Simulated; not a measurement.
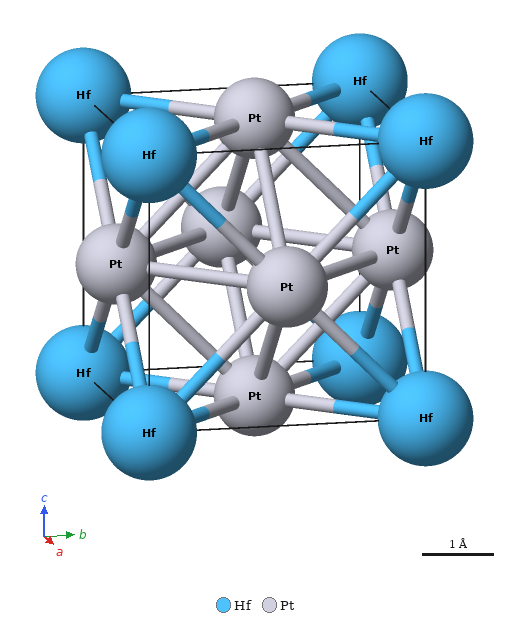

Figure 1. The starting structure (ball-and-stick view of the cell of the calculation, seen slightly off an axis). Near neighbours in the crystal (not all of them lie inside the picture): Hf has 12 Pt at 2.83 Å; Pt has 4 Hf at 2.83 Å and 8 Pt at 2.83 Å.

HfPt3: geometry relaxation

- system: HfPt3 (4 atoms in the cell)
- method: DFT r2SCAN, scalar-relativistic, plane waves, PAW, no spin polarisation

The structure was made by swapping elements on the sites of another compound; it need not be a known phase. It belongs to a series of runs on one base structure; here: Mn -> Hf on all its sites, cell and atoms relaxed.

### The program's output
```
Engine: dft, x86_64-unknown-linux-gnu
Pseudopotentials: kind: paw
Pseudopotential: Hf, paw, valence charge 26, recommended cutoff 500 eV (meta_gga), Hf.paw
Pseudopotential: Pt, paw, valence charge 18, recommended cutoff 500 eV (meta_gga), Pt.paw
Functional definition: r2SCAN
  parameter k0 = 0.174
  parameter k1 = 0.065
  parameter a1 = 4.9479
  exchange = r2scan_x(k0 = k0, k1 = k1, a1 = a1)
  correlation = r2scan_c
Crystal: 4 atoms, lattice volume = 64.339 Å³
Basis set: ecut = 500 eV, 1647 PW (Γ), exchange–correlation on 120×120×120 points (64 copies of the dense FFT grid, shifted against one another)
Bands: 48, of which v1, the nominal top of the filled ones, is band 40 counted from 1 (39 counted from 0)
Symmetry: 48 space group operations
Space group: Pm-3m (ITA 221), of the structure as read, at distance tolerance 4.0e-5 Å
k-points: 56 of 1000
Non-local potential: Hf, projectors of the file, l = 0: 3, l = 1: 2, l = 2: 2, l = 3: 3
Non-local potential: Pt, projectors of the file, l = 0: 3, l = 1: 2, l = 2: 2, l = 3: 1
PAW form: soft (Blöchl's): semilocal exchange-correlation on the pseudo side does not see the compensation charge
PAW frozen core: Hf, regenerated for the run's functional (the file was generated under x = pbe(κ = 0.804, μ = 0.2195149727645171), c = pbe(β = 0.06672455060314922))
PAW frozen core: Pt, regenerated for the run's functional (the file was generated under x = pbe(κ = 0.804, μ = 0.2195149727645171), c = pbe(β = 0.06672455060314922))
PAW one-centre angular grid: Hf, 974 points (default); XC on 160 Gauss nodes
PAW one-centre angular grid: Pt, 590 points (default); XC on 160 Gauss nodes
Initial density: superposition of atomic densities (neutral atoms: chi_scale 0, normalization atom), corrected by the library's trained network
Initial wavefunctions: pseudopotential atomic-orbital guess
Functional: x = r2scan, c = r2scan; τ floored in thin density (d = 2e-4 eV/Å³)
SCF iter   1: F=—  HF=-53348.038522 eV  |F-HF|=—  |Δ(HF+E_count)|=         —  Δρ=1.87e-2  dr2=3.13e-1  dr2_τ=8.84e-2  ethr=1.77e-3  ⟨swp⟩=5.8  Hψ=8837  notcnv=0
preconditioner: auto → Kerker (q_TF=auto, 2.829 Å⁻¹)  [metal: Δε(μ)=0.007 eV  Ē_g=13.499 eV  σ=0.100 eV  W_gap=0.04  n_scr=26 (ndim 8)  ℏωp=34.0 eV  f_vac=0.000  D(μ)=0.34/eV (n_scr^D=0)]
SCF iter   2: F=—  HF=-53348.005802 eV  |F-HF|=—  |Δ(HF+E_count)|=   3.27e-2  Δρ=6.92e-3  dr2=4.67e-2  dr2_τ=7.59e-3  ethr=3.91e-4  ⟨swp⟩=2.0  Hψ=4809  notcnv=0  defer=115
SCF iter   3: F=—  HF=-53348.006895 eV  |F-HF|=—  |Δ(HF+E_count)|=   1.09e-3  Δρ=2.74e-3  dr2=3.57e-3  dr2_τ=6.46e-4  ethr=5.84e-5  ⟨swp⟩=2.2  Hψ=3585  notcnv=0  defer=115
SCF iter   4: F=—  HF=-53348.007469 eV  |F-HF|=—  |Δ(HF+E_count)|=   5.74e-4  Δρ=1.33e-3  dr2=1.25e-3  dr2_τ=8.44e-5  ethr=4.46e-6  ⟨swp⟩=2.0  Hψ=3704  notcnv=0  defer=115
SCF iter   5: F=—  HF=-53348.007455 eV  |F-HF|=—  |Δ(HF+E_count)|=   1.37e-5  Δρ=3.87e-4  dr2=6.88e-5  dr2_τ=5.47e-6  ethr=1.57e-6  ⟨swp⟩=2.0  Hψ=4468  notcnv=0  defer=115
SCF iter   6: F=—  HF=-53348.007520 eV  |F-HF|=—  |Δ(HF+E_count)|=   6.46e-5  Δρ=1.17e-4  dr2=8.67e-6  dr2_τ=1.52e-6  ethr=8.60e-8  ⟨swp⟩=2.0  Hψ=4815  notcnv=0  defer=115
SCF iter   7: F=—  HF=-53348.007519 eV  |F-HF|=—  |Δ(HF+E_count)|=   3.77e-7  Δρ=3.22e-5  dr2=6.22e-7  dr2_τ=3.67e-8  ethr=1.08e-8  ⟨swp⟩=2.5  Hψ=4446  notcnv=0  defer=115
SCF iter   8: F=-53348.007520 eV  HF=-53348.007520 eV  |F-HF|=4.28e-8  |Δ(HF+E_count)|=   5.08e-7  Δρ=7.73e-6  dr2=3.52e-8  dr2_τ=1.43e-9  ethr=1.25e-10  ⟨swp⟩=9.2  Hψ=11494  notcnv=0
SCF 1 converged in 8 iterations: F = -53348.007520 eV  dr2 = 3.52e-8
  greatest PAW one-centre occupation: 1.000 electrons in one spin orbital (limit 2), on the Pt atom at site 1 (counted from 0), in its partial waves of l = 0
relax step   1: F+E_penalty+E_count = -53348.00751971 eV  Δ(F+E_penalty+E_count) = +0.000e0 eV  max|allowed force component| = 5.279e-29 eV/Å  Δτ_max = 0.0000 Å  P = -0.012 GPa  Ω = 64.339 Å³  (8 SCF iters, dr2 threshold 1.00e-7 eV, accepted)
Initial density: handed on by an earlier stage of this run
Initial wavefunctions: pseudopotential atomic-orbital guess (no wavefunctions were taken with the density)
iter 1 solved again at ethr=2.84e-8 eV; its pass at ethr=3.10e-3 eV (dr2=2.27e-5 eV) is discarded
SCF iter   1: F=—  HF=-53348.007520 eV  |F-HF|=—  |Δ(HF+E_count)|=         —  Δρ=7.73e-6  dr2=3.46e-8  dr2_τ=1.34e-9  ethr=2.84e-8  ⟨swp⟩=3.9  Hψ=17072  notcnv=0
preconditioner: auto → Kerker (q_TF=auto, 2.829 Å⁻¹)  [metal: Δε(μ)=0.015 eV  Ē_g=13.400 eV  σ=0.100 eV  W_gap=0.09  n_scr=26 (ndim 8)  ℏωp=34.0 eV  f_vac=0.000  D(μ)=0.37/eV (n_scr^D=0)]
SCF iter   2: F=—  HF=-53348.007520 eV  |F-HF|=—  |Δ(HF+E_count)|=   6.22e-7  Δρ=5.91e-6  dr2=2.11e-8  dr2_τ=2.95e-10  ethr=4.33e-11  ⟨swp⟩=2.4  Hψ=4800  notcnv=0
SCF iter   3: F=—  HF=-53348.007520 eV  |F-HF|=—  |Δ(HF+E_count)|=   3.09e-8  Δρ=1.72e-6  dr2=1.78e-9  dr2_τ=5.50e-10  ethr=2.64e-11  ⟨swp⟩=2.0  Hψ=4737  notcnv=0
SCF iter   4: F=-53348.007520 eV  HF=-53348.007520 eV  |F-HF|=1.16e-10  |Δ(HF+E_count)|=  2.04e-10  Δρ=5.35e-7  dr2=8.84e-11  dr2_τ=3.78e-11  ethr=1.00e-12  ⟨swp⟩=3.9  Hψ=12150  notcnv=0
SCF 2 converged in 4 iterations: F = -53348.007520 eV  dr2 = 8.84e-11
  greatest PAW one-centre occupation: 1.000 electrons in one spin orbital (limit 2), on the Pt atom at site 3 (counted from 0), in its partial waves of l = 0
relax step   2: F+E_penalty+E_count = -53348.00751973 eV  Δ(F+E_penalty+E_count) = -1.150e-8 eV  max|allowed force component| = 2.919e-29 eV/Å  Δτ_max = 0.0000 Å  P = -0.012 GPa  Ω = 64.339 Å³  stress off target by 1.16e-2 GPa  SCF on the basis re-selected at this cell (its energy is not comparable with the rows above)  (4 SCF iters)
```

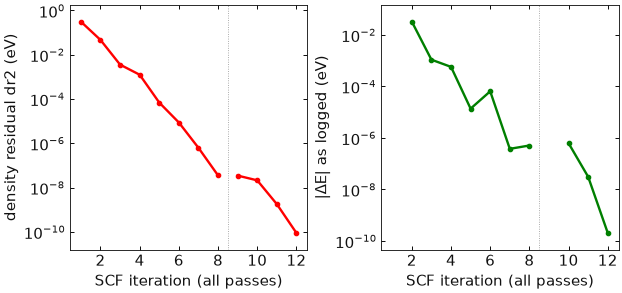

Figure 2. Convergence of the self-consistent field: density residual dr2 and size of the energy change against the SCF iteration. The dotted lines part the SCF passes of the relaxation: geometry steps, rejected trials and re-solves on a re-selected basis. The passes take 8 and 4 iterations.

```
basis re-selected at this cell: Δ(F+E_penalty+E_count) = -1.150e-8 eV, ΔP = -0.000 GPa vs the last step (what re-selecting the basis moved, of the pressure what is left beyond the Pulay correction that the steps carried, after the strain that the cell walked since its last selection, with what the two solves' SCF thresholds leave and, on support functions, any second-order correction that the steps lacked; it is no measure of the basis error at this ecutwfc). This SCF's stress stands 1.16e-2 GPa from its target on what of the cell is left free (relax.cell.stress_tol is 1.00e-1 GPa) and its largest allowed force component is 2.92e-29 eV/Å (relax.f_tol is 1.00e-2 eV/Å): within both
SCF converged after 4 iterations
Free energy (F): -53348.007520 eV
Harris-Foulkes:  -53348.007520 eV  (|F-HF|=1.16e-10)
Internal energy: -53348.005670 eV  (E = F + TS)
E sigma→0 (E₀):  -53348.006595 eV
Entropy (-TS):   -0.001849 eV (-0.462 meV/atom)
Fermi energy:    24.255903 eV
--- Per-component energies (eV) ---
  E_band       = -339.180055
  E_kinetic    = 2339.762133
  E_local      = -9146.614910  (includes V_loc(G=0)·N_el)
  E_nonlocal   = -645.250387
  E_hartree    = 3908.340022
  E_xc         = -1037.316725
  E_vxc        = -1312.036721  (∫ρ·V_xc dr)
  E_paw        = -35391.270573  (= ΣΔE_a)
  E_vpaw       = 528.251120  (= ΣTr[D̂ρ^β])
  E_aug_tail   = 0.000441  (compensation charges beyond the density's cutoff)
  E_vtau       = 80.028348  (kinetic-family band-sum trace: ∫τ·v_τ [+ j·A + Jᵃ·Aᵃ] dr)
  E_ewald      = -13375.282710
  E_core_change = -0.372962  (= ΣΔE_core)
  E_smearing   = -0.001849  (= −TS)
  E_closure    = 0.000000  (closes the sum)
  Σ components = -53348.007520   (vs F -53348.007520, Δ=0.00e0)
--- Forces (eV/Å), atoms counted from 1 ---
  atom   1  Hf     0.00000000     0.00000000     0.00000000
  atom   2  Pt     0.00000000    -0.00000000     0.00000000
  atom   3  Pt     0.00000000     0.00000000     0.00000000
  atom   4  Pt     0.00000000     0.00000000    -0.00000000
  max |Σ_I F_I| component: 1.88e-28 eV/Å
--- Stress (GPa, compression-positive) ---
       -0.011632       0.000000       0.000000
        0.000000      -0.011632       0.000000
        0.000000       0.000000      -0.011632
  P = ⅓ Tr σ = -0.0116 GPa (-0.116 kbar)
--- Band table (eV; the first three rows and the last of 56) ---
  k-point 0: bands = ["-77.1850", "-77.1570", "-77.1570", "-40.9060", "-30.9386", "-30.9386", "-30.9386", "-30.8033", "-30.8033", "-30.8033", "-30.6415", "-30.6415", "-30.6415", "-8.8807", "-8.8807", "-8.8807", "10.6814", "10.6814", "10.6814", "10.6848", "10.6848", "10.6848", "10.6905", "13.3268", "16.4645", "16.4645", "16.6483", "17.0464", "17.0464", "17.0464", "20.0021", "20.0021", "20.0021", "21.9096", "21.9096", "22.9549", "23.5762", "23.5762", "23.5762", "25.4980", "25.4980", "25.4980", "26.7135", "26.7135", "28.6626", "28.6626", "28.6626", "33.6054"]
  k-point 1: bands = ["-77.1844", "-77.1576", "-77.1570", "-40.9060", "-30.9348", "-30.9348", "-30.9325", "-30.8044", "-30.8044", "-30.8036", "-30.6480", "-30.6443", "-30.6443", "-8.8870", "-8.8817", "-8.8817", "10.6803", "10.6811", "10.6811", "10.6835", "10.6847", "10.6847", "10.6899", "13.4696", "16.5308", "16.5765", "16.7300", "17.1006", "17.1326", "17.1326", "19.9185", "20.0534", "20.0534", "21.8056", "21.9221", "22.8420", "23.0823", "23.0823", "23.5766", "24.6449", "25.6820", "25.6820", "26.6378", "26.9493", "28.6362", "28.7660", "28.7660", "32.2958"]
  k-point 2: bands = ["-77.1827", "-77.1594", "-77.1570", "-40.9061", "-30.9241", "-30.9241", "-30.9149", "-30.8077", "-30.8077", "-30.8044", "-30.6663", "-30.6517", "-30.6517", "-8.9036", "-8.8843", "-8.8843", "10.6775", "10.6802", "10.6802", "10.6802", "10.6847", "10.6847", "10.6885", "13.8872", "16.6881", "16.8993", "16.9708", "17.2589", "17.3884", "17.3884", "19.6842", "20.1879", "20.1879", "21.5062", "21.9391", "22.1546", "22.1546", "22.5192", "23.1763", "23.5775", "25.5996", "25.5996", "26.4267", "26.8866", "28.5718", "29.3377", "29.3377", "31.1176"]
  k-point 55: bands = ["-77.1663", "-77.1663", "-77.1663", "-40.9040", "-30.9660", "-30.9471", "-30.9471", "-30.9471", "-30.7073", "-30.7073", "-30.7073", "-30.6211", "-30.6211", "-8.9084", "-8.9084", "-8.9084", "10.6811", "10.6811", "10.6811", "10.6852", "10.6852", "10.6852", "10.6867", "16.2393", "16.2393", "16.2393", "16.5493", "19.2924", "19.2924", "19.2924", "20.0211", "20.0211", "20.0211", "20.4824", "20.4824", "22.9600", "23.0864", "23.0864", "23.0864", "23.3529", "23.3529", "23.3529", "25.7428", "25.7428", "25.7428", "27.9239", "27.9239", "31.9757"]
--- Relaxed structure (1 steps of the walk, 1 accepted, 1 SCFs on fresh bases) ---
  F+E_penalty+E_count = -53348.00751973 eV   max|allowed force component| = 2.919e-29 eV/Å   (the final SCF, on the basis selected at the relaxed cell)
  cell:  # Å, volume = 64.3394 Å³
    - [4.007058639, 0.0, 0.0]
    - [0.0, 4.007058639, 0.0]
    - [0.0, 0.0, 4.007058639]
  atoms:
    - { symbol: Hf, position: [0.0, 0.0, 0.0] }
    - { symbol: Pt, position: [0.0, 0.5, 0.5] }
    - { symbol: Pt, position: [0.5, 0.0, 0.5] }
    - { symbol: Pt, position: [0.5, 0.5, 0.0] }
```

### Trajectory as extended XYZ (Å, eV, eV/Å), 2 frames, from step=1 to step=2
```
4
Lattice="4.0071 0.0000 0.0000 0.0000 4.0071 0.0000 0.0000 0.0000 4.0071" Properties=species:S:1:pos:R:3:forces:R:3 step=1 energy=-53348.00752 pressure_GPa=-0.01
Hf    0.0000    0.0000    0.0000    0.0000   0.0000   0.0000
Pt    0.0000    2.0035    2.0035    0.0000   0.0000   0.0000
Pt    2.0035    0.0000    2.0035    0.0000   0.0000   0.0000
Pt    2.0035    2.0035    0.0000    0.0000   0.0000   0.0000
4
Lattice="4.0071 0.0000 0.0000 0.0000 4.0071 0.0000 0.0000 0.0000 4.0071" Properties=species:S:1:pos:R:3:forces:R:3 step=2 energy=-53348.00752 pressure_GPa=-0.01
Hf    0.0000    0.0000    0.0000    0.0000   0.0000   0.0000
Pt    0.0000    2.0035    2.0035    0.0000   0.0000   0.0000
Pt    2.0035    0.0000    2.0035    0.0000   0.0000   0.0000
Pt    2.0035    2.0035    0.0000    0.0000   0.0000   0.0000
```

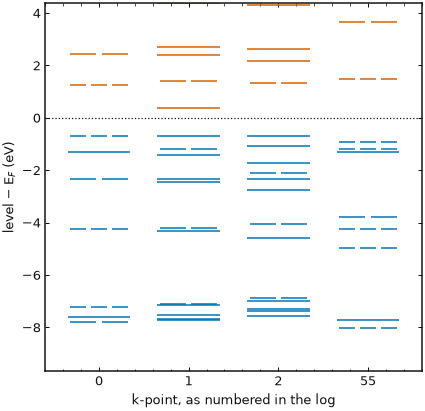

Figure 3. Kohn–Sham levels near the Fermi level (dotted) at the few k-points that the log prints; levels within 0.02 eV of each other stand side by side. The system is metallic on the full mesh.

The run was set up as follows.

### The input
```yaml
crystal:
  lattice:
    - [4.007058639, 0.0, 0.0]
    - [0.0, 4.007058639, 0.0]
    - [0.0, 0.0, 4.007058639]
  atoms:
    - { symbol: Hf, position: [0.0, 0.0, 0.0] }
    - { symbol: Pt, position: [0.0, 0.5, 0.5] }
    - { symbol: Pt, position: [0.5, 0.0, 0.5] }
    - { symbol: Pt, position: [0.5, 0.5, 0.0] }
basis:
  ecutwfc: 500
kpoints:
  mp_grid: { grid: [10, 10, 10] }
hamiltonian:
  xc: r2scan
scf:
  occupations: { method: gaussian, width: 0.1 }
output:
  forces: true
  stress: true
  eigenvalues: true
relax:
  adjacent_minimum: "off"
  f_tol: 0.01
  max_steps: 60
  cell: { stress_tol: 0.1 }
```

Run as:
```bash
dft run input.yaml --threads 1 --pin off --max-ram 2560MiB --backend cpu --events-out ev --progress --plain --runs-dir out
```

### Key numbers

- outcome: converged
- space group (tolerance 0.01 Å): Pm-3m (221)
- electrons treated: 80
- free energy: −53348.0075 eV
- Fermi energy: 24.256 eV
- gap on the k-point mesh: none (metallic)
- pressure: −0.01 GPa
- final volume: 64.34 Å³
- largest force (length of the vector) at the end: under 0.001 eV/Å
- final cell: a = 4.007 Å, b = 4.007 Å, c = 4.007 Å, α = 90.00°, β = 90.00°, γ = 90.00°
- hardware: 1 thread of Oxide Virtual Turin-like (Zen 5), 32 GiB of memory available, shared host
- wall time: 35 s
- peak memory: 0.64 GiB

### Remarks

Spin–orbit coupling is left out, which matters for Hf and Pt.
